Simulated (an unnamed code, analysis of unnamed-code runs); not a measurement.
# Charge state 0 of P_B in BP (F-43m)

How does the lattice of BP (F-43m) respond to P_B at charge 0, and which states lie at the filling edge? The model is a cell of 64 host atoms with 1 B taken out and 1 P put in.

Method: plane-wave PAW DFT, LDA; relaxation and single points of a defect supercell, in the unnamed code.

### 1. Starting point

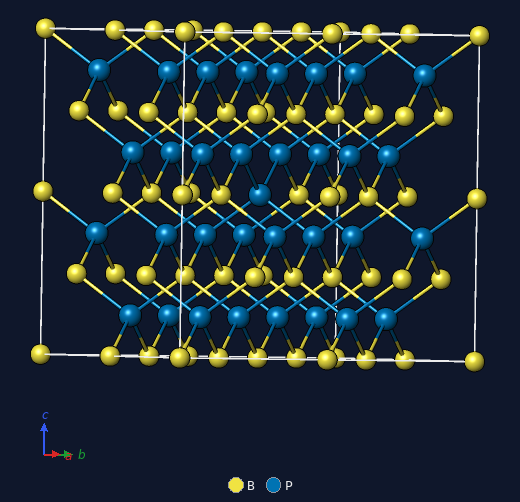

Start, viewed slightly off an axis; boron yellow, phosphorus blue. Bonds to atoms that aren't drawn are left out. Some periodic images of atoms are drawn too.

The cell holds 64 atoms: 31 B and 33 P. Cell: a = 8.981 Å, b = 8.981 Å, c = 8.981 Å, α = 90.0°, β = 90.0°, γ = 90.0°. It derives from BP (space group F-43m). Nearest the centre at fractional (0.500, 0.500, 0.500): P57 at 0.00 Å, P8 at 1.94 Å, P53 at 1.94 Å, P31 at 1.94 Å, P46 at 1.94 Å, B27 at 3.18 Å, B19 at 3.18 Å, B12 at 3.18 Å.

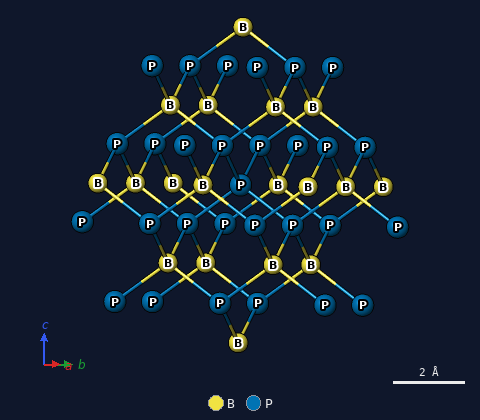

The atoms within 5 Å of the centre.

Known beforehand: the electronic dielectric constant, 9.30, and the static one, 9.45, computed on the host (DFPT, PBEsol, on the LDA cell), and a cell off the functional's own equilibrium shifts the ionic part.

The cell's shortest repeat is 9.0 Å.

Spin is on, and the cell's moment is fixed at 2 μB.

### 2. Relaxing the atoms, LDA

Random displacements of about 0.05 Å break the site symmetry at the start, so that the relaxation can reach a distorted minimum if there is one. Forces are taken at the zone centre alone. The moment is locked at 2 μB to get this spin state; other moments, where tried, are runs of their own.

The input, q0_M2.relax_smeared/input.yaml:

```yaml
crystal:
  lattice:
    - [8.98063008, 0.0, 0.0]
    - [0.0, 0.0, -8.98063008]
    - [0.0, 8.98063008, 0.0]
  atoms:
    - { symbol: B, position: [0.0, 0.0, 0.0] }
    - { symbol: B, position: [0.0, 0.25, 0.25] }
    - { symbol: B, position: [0.25, 0.0, 0.25] }
    - { symbol: B, position: [0.25, 0.25, 0.0] }
    - { symbol: P, position: [0.125, 0.125, 0.375] }
    - { symbol: P, position: [0.125, 0.375, 0.125] }
    - { symbol: P, position: [0.375, 0.125, 0.125] }
    - { symbol: P, position: [0.375, 0.375, 0.375] }
    - { symbol: B, position: [0.0, 0.0, 0.5] }
    - { symbol: B, position: [0.0, 0.25, 0.75] }
    - { symbol: B, position: [0.25, 0.0, 0.75] }
    - { symbol: B, position: [0.25, 0.25, 0.5] }
    - { symbol: P, position: [0.125, 0.125, 0.875] }
    - { symbol: P, position: [0.125, 0.375, 0.625] }
    - { symbol: P, position: [0.375, 0.125, 0.625] }
    - { symbol: P, position: [0.375, 0.375, 0.875] }
    - { symbol: B, position: [0.0, 0.5, 0.0] }
    - { symbol: B, position: [0.0, 0.75, 0.25] }
    - { symbol: B, position: [0.25, 0.5, 0.25] }
    - { symbol: B, position: [0.25, 0.75, 0.0] }
    - { symbol: P, position: [0.125, 0.625, 0.375] }
    - { symbol: P, position: [0.125, 0.875, 0.125] }
    - { symbol: P, position: [0.375, 0.625, 0.125] }
    - { symbol: P, position: [0.375, 0.875, 0.375] }
    - { symbol: B, position: [0.0, 0.5, 0.5] }
    - { symbol: B, position: [0.0, 0.75, 0.75] }
    - { symbol: B, position: [0.25, 0.5, 0.75] }
    - { symbol: B, position: [0.25, 0.75, 0.5] }
    - { symbol: P, position: [0.125, 0.625, 0.875] }
    - { symbol: P, position: [0.125, 0.875, 0.625] }
    - { symbol: P, position: [0.375, 0.625, 0.625] }
    - { symbol: P, position: [0.375, 0.875, 0.875] }
    - { symbol: B, position: [0.5, 0.0, 0.0] }
    - { symbol: B, position: [0.5, 0.25, 0.25] }
    - { symbol: B, position: [0.75, 0.0, 0.25] }
    - { symbol: B, position: [0.75, 0.25, 0.0] }
    - { symbol: P, position: [0.625, 0.125, 0.375] }
    - { symbol: P, position: [0.625, 0.375, 0.125] }
    - { symbol: P, position: [0.875, 0.125, 0.125] }
    - { symbol: P, position: [0.875, 0.375, 0.375] }
    - { symbol: B, position: [0.5, 0.0, 0.5] }
    - { symbol: B, position: [0.5, 0.25, 0.75] }
    - { symbol: B, position: [0.75, 0.0, 0.75] }
    - { symbol: B, position: [0.75, 0.25, 0.5] }
    - { symbol: P, position: [0.625, 0.125, 0.875] }
    - { symbol: P, position: [0.625, 0.375, 0.625] }
    - { symbol: P, position: [0.875, 0.125, 0.625] }
    - { symbol: P, position: [0.875, 0.375, 0.875] }
    - { symbol: B, position: [0.5, 0.5, 0.0] }
    - { symbol: B, position: [0.5, 0.75, 0.25] }
    - { symbol: B, position: [0.75, 0.5, 0.25] }
    - { symbol: B, position: [0.75, 0.75, 0.0] }
    - { symbol: P, position: [0.625, 0.625, 0.375] }
    - { symbol: P, position: [0.625, 0.875, 0.125] }
    - { symbol: P, position: [0.875, 0.625, 0.125] }
    - { symbol: P, position: [0.875, 0.875, 0.375] }
    - { symbol: P, position: [0.5, 0.5, 0.5] }
    - { symbol: B, position: [0.5, 0.75, 0.75] }
    - { symbol: B, position: [0.75, 0.5, 0.75] }
    - { symbol: B, position: [0.75, 0.75, 0.5] }
    - { symbol: P, position: [0.625, 0.625, 0.875] }
    - { symbol: P, position: [0.625, 0.875, 0.625] }
    - { symbol: P, position: [0.875, 0.625, 0.625] }
    - { symbol: P, position: [0.875, 0.875, 0.875] }
  host:
    repeats: [2, 2, 2]
    atoms:
      - { symbol: B, position: [0.0, 0.0, 0.0] }
      - { symbol: B, position: [0.0, 0.5, 0.5] }
      # ... 6 more atoms of the perfect host
basis:
  ecutwfc: 420
  xc_grid: 2
hamiltonian:
  xc: lda
kpoints:
  mp_grid: { grid: [1, 1, 1] }
magnetization:
  spin_polarized: true
  initial_magnetization: 2
  spin_locking: { lock_magnetization: hard }
scf:
  occupations: { method: fermi_dirac, width: 0.01 }
  max_iter: 80
output:
  forces: true
  charged_corrections:
    epsilon: 9.3
    static_epsilon: 9.45
    defect_position: [0.5, 0.5, 0.5]
relax:
  f_tol: 0.01
  max_steps: 80
  random_displacement: { amplitude: 0.05, seed: 1363 }
checkpoint:
  write: "../q0_M2.relax_smeared.run"
  compress: false
  write_wavefunctions: true
  write_every: 100000
```

On the command line:

```bash
$ dft run input.yaml --threads 4 --pin off --max-ram 7536MiB --backend cpu --events-out ev --progress --plain --runs-dir out
```

Numbers of over 12 decimals in the logs are rounded to 6 here.

Log:

```text
[... repeated set-up lines and file paths are left out, and long positions are rounded to six places ...]
Engine: dft, aarch64-unknown-linux-gnu
Pseudopotentials: kind: paw
Pseudopotential: B, paw, valence charge 3, recommended cutoff 420 eV (normal), B.paw
Pseudopotential: P, paw, valence charge 5, recommended cutoff 420 eV (normal), P.paw
Functional definition: SPW92
  exchange = slater_x
  correlation = pw_c
Crystal: 64 atoms, lattice volume = 724.303 Å³
Basis set: ecut = 420 eV, 14147 PW (Γ), exchange–correlation on 128×128×128 points (8 copies of the dense FFT grid, shifted against one another)
Bands: 194, of which v1, the nominal top of the filled ones, is band 129 counted from 1 (128 counted from 0)
Symmetry: 1 space group operations
k-points: 1
Non-local potential: B, projectors of the file, l = 0: 2, l = 1: 2, l = 2: 1
Non-local potential: P, projectors of the file, l = 0: 2, l = 1: 2, l = 2: 2
PAW form: soft (Blöchl's): semilocal exchange-correlation on the pseudo side does not see the compensation charge
PAW frozen core: B, regenerated for the run's functional, and the local potential with it (the file was generated under x = pbe(κ = 0.804, μ = 0.219515), c = pbe(β = 0.066725))
PAW frozen core: P, regenerated for the run's functional, and the local potential with it (the file was generated under x = pbe(κ = 0.804, μ = 0.219515), c = pbe(β = 0.066725))
PAW one-centre angular grid: B, 110 points (default); XC on 64 Gauss nodes
PAW one-centre angular grid: P, 110 points (default); XC on 64 Gauss nodes
Initial density: superposition of atomic densities (chi_scale 0.1, normalization cell)
Starting moments: Σ|m| = 2 μB on 64 of 64 sites
Initial wavefunctions: pseudopotential atomic-orbital guess
Functional: x = slater, c = lda
SCF iter   1: F=—  HF=-28642.708221 eV  |F-HF|=—  |Δ(HF+E_count)|=         —  Δρ=4.96e-2 (↑4.87e-2 ↓4.96e-2)  dr2=7.87e1  dr2_m=1.99e-2  M=2.000 μB ∫|m|=2.001 μB  β_m=0.30  ethr=3.10e-3  ⟨swp⟩=7.5  Hψ=1947  notcnv=0  defer=62
preconditioner: auto → Resta (q_TF=auto, 2.297 Å⁻¹)  ε∞=5.0  [insulator: Δε(μ)=0.066 eV  Ē_g=11.148 eV  σ=0.010 eV  W_gap=0.93  n_scr=146 (ndim 8)  ℏωp=22.2 eV  f_vac=0.000  D(μ)=8.17/eV (n_scr^D=32)  ε∞_Penn≈5.0]
spin=Collinear: Resta preconditioning applied to the charge; magnetization (m = ρ↑ − ρ↓) channel mixes plain (no charge-response kernel on spin).
SCF iter   2: F=—  HF=-28626.331147 eV  |F-HF|=—  |Δ(HF+E_count)|=    1.64e1  Δρ=3.27e-2 (↑3.20e-2 ↓3.27e-2)  dr2=3.19e1  dr2_m=1.95e-2  M=2.000 μB ∫|m|=2.002 μB  β_m=0.55  ethr=3.10e-3  ⟨swp⟩=2.5  Hψ=707  notcnv=0  defer=114
SCF iter   3: F=—  HF=-28614.701324 eV  |F-HF|=—  |Δ(HF+E_count)|=    1.16e1  Δρ=6.08e-3 (↑5.89e-3 ↓6.08e-3)  dr2=1.11e0  dr2_m=1.39e-3  M=2.000 μB ∫|m|=2.013 μB  β_m=0.68  ethr=3.10e-3  ⟨swp⟩=3.0  Hψ=562  notcnv=0  defer=114
SCF iter   4: F=—  HF=-28614.346181 eV  |F-HF|=—  |Δ(HF+E_count)|=   3.55e-1  Δρ=1.45e-3 (↑1.45e-3 ↓1.18e-3)  dr2=8.50e-2  dr2_m=9.32e-4  M=2.000 μB ∫|m|=2.027 μB  β_m=0.69  ethr=4.30e-4  ⟨swp⟩=3.5  Hψ=724  notcnv=0  defer=114
SCF iter   5: F=—  HF=-28614.338137 eV  |F-HF|=—  |Δ(HF+E_count)|=   8.04e-3  Δρ=5.59e-4 (↑5.59e-4 ↓5.22e-4)  dr2=7.48e-3  dr2_m=6.53e-5  M=2.000 μB ∫|m|=2.024 μB  β_m=0.82  ethr=3.30e-5  ⟨swp⟩=3.5  Hψ=472  notcnv=0  defer=114
SCF iter   6: F=—  HF=-28614.338984 eV  |F-HF|=—  |Δ(HF+E_count)|=   8.47e-4  Δρ=1.21e-4 (↑1.21e-4 ↓1.12e-4)  dr2=5.97e-4  dr2_m=2.73e-6  M=2.000 μB ∫|m|=2.026 μB  β_m=0.82  ethr=2.90e-6  ⟨swp⟩=4.0  Hψ=653  notcnv=0  defer=114
SCF iter   7: F=—  HF=-28614.339629 eV  |F-HF|=—  |Δ(HF+E_count)|=   6.45e-4  Δρ=3.22e-5 (↑3.22e-5 ↓2.71e-5)  dr2=3.50e-5  dr2_m=6.53e-7  M=2.000 μB ∫|m|=2.026 μB  β_m=0.81  ethr=2.31e-7  ⟨swp⟩=2.0  Hψ=412  notcnv=0  defer=114
SCF iter   8: F=—  HF=-28614.339626 eV  |F-HF|=—  |Δ(HF+E_count)|=   2.95e-6  Δρ=9.54e-6 (↑9.54e-6 ↓6.26e-6)  dr2=2.40e-6  dr2_m=8.01e-8  M=2.000 μB ∫|m|=2.026 μB  β_m=0.84  ethr=9.69e-10  ⟨swp⟩=4.0  Hψ=1365  notcnv=0
SCF iter   9: F=—  HF=-28614.339626 eV  |F-HF|=—  |Δ(HF+E_count)|=   4.16e-8  Δρ=3.32e-6 (↑3.32e-6 ↓1.75e-6)  dr2=2.89e-7  dr2_m=1.31e-8  M=2.000 μB ∫|m|=2.026 μB  β_m=0.86  ethr=9.30e-10  ⟨swp⟩=4.0  Hψ=916  notcnv=0
SCF iter  10: F=-28614.339626 eV  HF=-28614.339626 eV  |F-HF|=1.60e-8  |Δ(HF+E_count)|=   1.97e-8  Δρ=6.81e-7 (↑6.81e-7 ↓5.54e-7)  dr2=2.45e-8  dr2_m=3.01e-10  M=2.000 μB ∫|m|=2.026 μB  ethr=1.12e-10  ⟨swp⟩=3.0  Hψ=658  notcnv=0
SCF 1 converged in 10 iterations: F = -28614.339626 eV  dr2 = 2.45e-8
  greatest PAW one-centre occupation: 0.791 electrons in one spin orbital (limit 2), on the P atom at site 30 (counted from 0), in its partial waves of l = 0
relax step   1: F+E_penalty+E_count = -28614.33962613 eV  Δ(F+E_penalty+E_count) = +0.000e0 eV  max|allowed force component| = 4.246e0 eV/Å  Δτ_max = 0.0000 Å  (10 SCF iters, dr2 threshold 2.50e-6 eV, accepted)
[... the SCF cycles and remarks between the steps are left out from here to the last step ...]
relax step   2: F+E_penalty+E_count = -28617.67560155 eV  Δ(F+E_penalty+E_count) = -3.336e0 eV  max|allowed force component| = 1.454e0 eV/Å  Δτ_max = 0.1934 Å  (7 SCF iters, dr2 threshold 1.00e-4 eV, accepted)
relax step   3: F+E_penalty+E_count = -28617.62192733 eV  Δ(F+E_penalty+E_count) = +5.367e-2 eV  max|allowed force component| = 1.495e0 eV/Å  Δτ_max = 0.2000 Å  (5 SCF iters, dr2 threshold 1.00e-4 eV, rejected (line search))
relax step   4: F+E_penalty+E_count = -28618.30733355 eV  Δ(F+E_penalty+E_count) = -6.317e-1 eV  max|allowed force component| = 4.366e-1 eV/Å  Δτ_max = 0.0843 Å  (8 SCF iters, accepted)
relax step   5: F+E_penalty+E_count = -28618.32969976 eV  Δ(F+E_penalty+E_count) = -2.237e-2 eV  max|allowed force component| = 1.257e-1 eV/Å  Δτ_max = 0.0374 Å  (5 SCF iters, dr2 threshold 1.72e-5 eV, accepted)
relax step   6: F+E_penalty+E_count = -28618.33172669 eV  Δ(F+E_penalty+E_count) = -2.027e-3 eV  max|allowed force component| = 1.759e-2 eV/Å  Δτ_max = 0.0140 Å  (5 SCF iters, dr2 threshold 1.31e-6 eV, accepted)
relax step   7: F+E_penalty+E_count = -28618.33192464 eV  Δ(F+E_penalty+E_count) = -1.980e-4 eV  max|allowed force component| = 1.061e-2 eV/Å  Δτ_max = 0.0023 Å  (5 SCF iters, accepted)
SCF iter   1: F=—  HF=-28618.331286 eV  |F-HF|=—  |Δ(HF+E_count)|=         —  Δρ=3.30e-5 (↑3.30e-5 ↓2.93e-5)  dr2=2.45e-5  dr2_m=7.50e-7  M=2.000 μB ∫|m|=2.042 μB  β_m=0.30  ethr=8.17e-8  ⟨swp⟩=4.5  Hψ=912  notcnv=0  defer=114
SCF iter   2: F=—  HF=-28618.331949 eV  |F-HF|=—  |Δ(HF+E_count)|=   6.63e-4  Δρ=2.29e-5 (↑2.29e-5 ↓2.06e-5)  dr2=9.92e-6  dr2_m=3.63e-7  M=2.000 μB ∫|m|=2.042 μB  β_m=0.59  ethr=9.49e-9  ⟨swp⟩=1.5  Hψ=449  notcnv=0  defer=114
SCF iter   3: F=—  HF=-28618.331946 eV  |F-HF|=—  |Δ(HF+E_count)|=   2.07e-6  Δρ=3.86e-6 (↑3.86e-6 ↓3.43e-6)  dr2=2.12e-7  dr2_m=1.29e-8  M=2.000 μB ∫|m|=2.042 μB  β_m=0.71  ethr=3.85e-9  ⟨swp⟩=2.5  Hψ=582  notcnv=0  defer=114
SCF iter   4: F=-28618.331946 eV  HF=-28618.331946 eV  |F-HF|=1.02e-9  |Δ(HF+E_count)|=   2.27e-8  Δρ=5.57e-7 (↑5.57e-7 ↓5.40e-7)  dr2=6.76e-9  dr2_m=2.48e-10  M=2.000 μB ∫|m|=2.042 μB  ethr=3.88e-11  ⟨swp⟩=4.0  Hψ=987  notcnv=0
SCF 8 converged in 4 iterations: F = -28618.331946 eV  dr2 = 6.76e-9
relax step   8: F+E_penalty+E_count = -28618.33194647 eV  Δ(F+E_penalty+E_count) = -2.182e-5 eV  max|allowed force component| = 2.935e-3 eV/Å  Δτ_max = 0.0009 Å  (4 SCF iters, accepted)
NSCF: frozen V_eff on 1 k-points
the band table was solved once a step of the walk had ended and its energy, with any forces and stress, was formed, with the checks that follow a solve (2037 applications of the Hamiltonian). They found nothing against the state; [...]
SCF converged after 4 iterations
Magnetization: 2.0000 μB (130.0000 up, 128.0000 down)
Absolute magnetization: 2.0449 μB (∫|ρ↑−ρ↓|, with the PAW one-centre terms)
Spin contamination: 0.0009 ħ² per cell (⟨S²⟩ above its minimum at these occupations)
Per-site moments (μB) at R_I (Å): [(0.0052421, 0.803904), (0.00426428, 0.801600), (0.00265989, 0.800428), [... 61 left out ...]
Free energy (F): -28618.331946 eV
Harris-Foulkes:  -28618.331946 eV  (|F-HF|=1.02e-9)
Internal energy: -28618.331763 eV  (E = F + TS)
E sigma→0 (E₀):  -28618.331854 eV
Entropy (-TS):   -0.000184 eV (-0.003 meV/atom)
Fermi energy:    10.534377 (↑ 10.761865, ↓ 10.013714) eV
--- Per-component energies (eV) ---
  E_band       = 794.943135
  E_kinetic    = 4023.704448
  E_local      = -2190.309999  (includes V_loc(G=0)·N_el)
  E_nonlocal   = 1528.940015
  E_hartree    = 541.778678
  E_xc         = -3077.699149
  E_vxc        = -3275.665599  (∫ρ·V_xc dr)
  E_paw        = -20077.590237  (= ΣΔE_a)
  E_vpaw       = -375.283150  (= ΣTr[D̂ρ^β])
  E_aug_tail   = -0.000010  (compensation charges beyond the density's cutoff)
  E_ewald      = -9372.448970
  E_core_change = 5.293462  (= ΣΔE_core)
  E_smearing   = -0.000184  (= −TS)
  E_closure    = -0.000000  (closes the sum)
  Σ components = -28618.331946   (vs F -28618.331946, Δ=0.00e0)
--- Forces (eV/Å), atoms counted from 1 ---
  atom   1  B     -0.00002786    -0.00028660     0.00008306
  atom   2  B      0.00041592     0.00010606    -0.00034400
  [... 5 atoms left out ...]
  atom   8  P     -0.00293490    -0.00097380     0.00072731
  [... 3 atoms left out ...]
  atom  12  B      0.00016466    -0.00012375    -0.00023721
  [... 6 atoms left out ...]
  atom  19  B      0.00027206     0.00047438     0.00056765
  [... 7 atoms left out ...]
  atom  27  B     -0.00014797     0.00007589     0.00066825
  [... 3 atoms left out ...]
  atom  31  P     -0.00036589    -0.00124574     0.00140619
  [... 10 atoms left out ...]
  atom  42  B      0.00041588    -0.00027965     0.00009583
  [... 1 atom left out ...]
  atom  44  B     -0.00107510    -0.00049875    -0.00002285
  [... 1 atom left out ...]
  atom  46  P      0.00130834    -0.00028626    -0.00023032
  [... 6 atoms left out ...]
  atom  53  P      0.00103379     0.00031684     0.00095475
  [... 3 atoms left out ...]
  atom  57  P      0.00089971     0.00189260    -0.00216868
  [... 7 atoms left out ...]
  max |Σ_I F_I| component: 3.54e-6 eV/Å
--- Band table (eV) ---
  k-point 0 ↑: bands = ["-6.2995", "-5.1528", "-4.6915", "-4.6914", [... 186 left out ...] "16.1361", "16.1872", "16.1935", "16.1936"]
  k-point 0 ↓: bands = ["-6.2329", "-5.0724", "-4.6441", "-4.6441", [... 186 left out ...] "16.1629", "16.2268", "16.2268", "16.2362"]
--- Relaxed structure (8 steps of the walk, 7 accepted, 0 SCFs on fresh bases) ---
  F+E_penalty+E_count = -28618.33194647 eV   max|allowed force component| = 2.935e-3 eV/Å
  atoms:
    - { symbol: B, position: [-0.000226, -6.200994693518845e-5, 0.000600] }
    - { symbol: B, position: [-0.000432, 0.250264, 0.250928] }
    [... 5 atoms left out ...]
    - { symbol: P, position: [0.359370, 0.360586, 0.361250] }
    [... 3 atoms left out ...]
    - { symbol: B, position: [0.246186, 0.247731, 0.501492] }
    [... 6 atoms left out ...]
    - { symbol: B, position: [0.246185, 0.500831, 0.248392] }
    [... 7 atoms left out ...]
    - { symbol: B, position: [0.247295, 0.498761, 0.753084] }
    [... 3 atoms left out ...]
    - { symbol: P, position: [0.361886, 0.637859, 0.638514] }
    [... 10 atoms left out ...]
    - { symbol: B, position: [0.498863, 0.247726, 0.754200] }
    [... 1 atom left out ...]
    - { symbol: B, position: [0.751781, 0.247934, 0.499918] }
    [... 1 atom left out ...]
    - { symbol: P, position: [0.639099, 0.360581, 0.641032] }
    [... 6 atoms left out ...]
    - { symbol: P, position: [0.639105, 0.640383, 0.361243] }
    [... 3 atoms left out ...]
    - { symbol: P, position: [0.505919, 0.493767, 0.494425] }
    [... 7 atoms left out ...]
```

The job ended after 46 s (4 threads of Arm Neoverse V1, shared host; peak memory 1.1 GiB; 2.9 min of CPU time).

The steps of the relaxation:

```csv
step,energy less that of the first step (eV),largest force component (eV/Å)
1,0.0000,4.2463
2,-3.3360,1.4537
3,-3.2823,1.4950
4,-3.9677,0.4366
5,-3.9901,0.1257
6,-3.9921,0.0176
7,-3.9923,0.0106
8,-3.9923,0.0029
```

Relaxation step 3 was tried and not accepted.

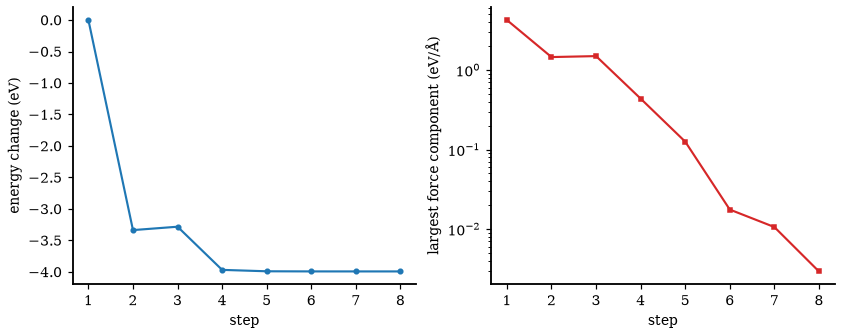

Energy and largest force along the relaxation.

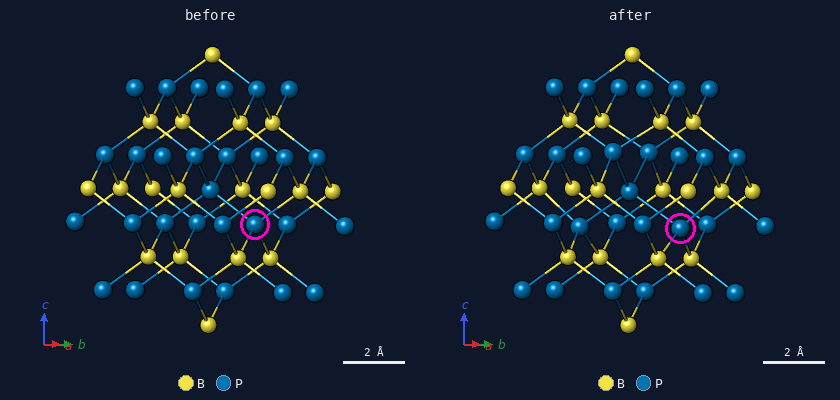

Before and after: the atoms that start within 5 Å of the centre. P53, which moves most, is ringed if it is among them.

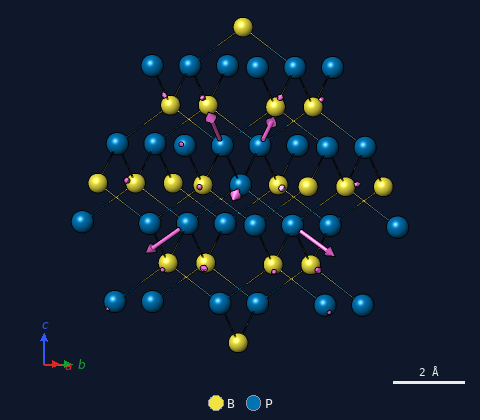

Displacements in the relaxation from the typed sites near the centre, exaggerated, the mean shift taken out; the longest in the cell stands for 0.23 Å.

The atoms that moved most (Å, from the sites as typed, ahead of the random displacement, the mean shift of all atoms taken out):

```csv
atom,dx,dy,dz,length
P53,0.128,-0.128,-0.140,0.228
P46,0.128,0.140,0.128,0.228
P8,-0.139,-0.128,0.128,0.228
P31,-0.117,0.117,-0.117,0.203
P57,0.054,-0.054,0.054,0.094
B42,-0.009,0.033,0.019,0.039
B50,-0.009,-0.019,-0.033,0.039
B60,0.019,0.009,-0.033,0.039
```

The largest force component ends at 0.0029 eV/Å, within the tolerance of 0.01 eV/Å. The energy fell by 3.99 eV, counted from the randomly displaced start.

Neighbours of P57 at the end:

```csv
atom,distance (Å)
P8,2.143
P46,2.144
P53,2.144
P31,2.241
B34,3.123
B44,3.123
B51,3.123
B19,3.214
B12,3.214
B50,3.214
B42,3.214
B59,3.214
B60,3.214
```

(Continued in part 2 of 2.)

[Logs are printed without paths, hosts, clocks, repeated set-up lines and the standing remarks that a program may print on its own settings, such as how far it seeks lower states.]

[Hosts, paths, dates, database ids (printed as entryN), source tags and the programs' standing remarks are cut or masked in the printed files.]

[A defect's name tells the site on which it was built; relaxed atoms can leave that site.]

[For some hosts the program warned that the k-mesh of the response run may be too coarse for force constants and the static dielectric constant; such warnings are not shown here.]
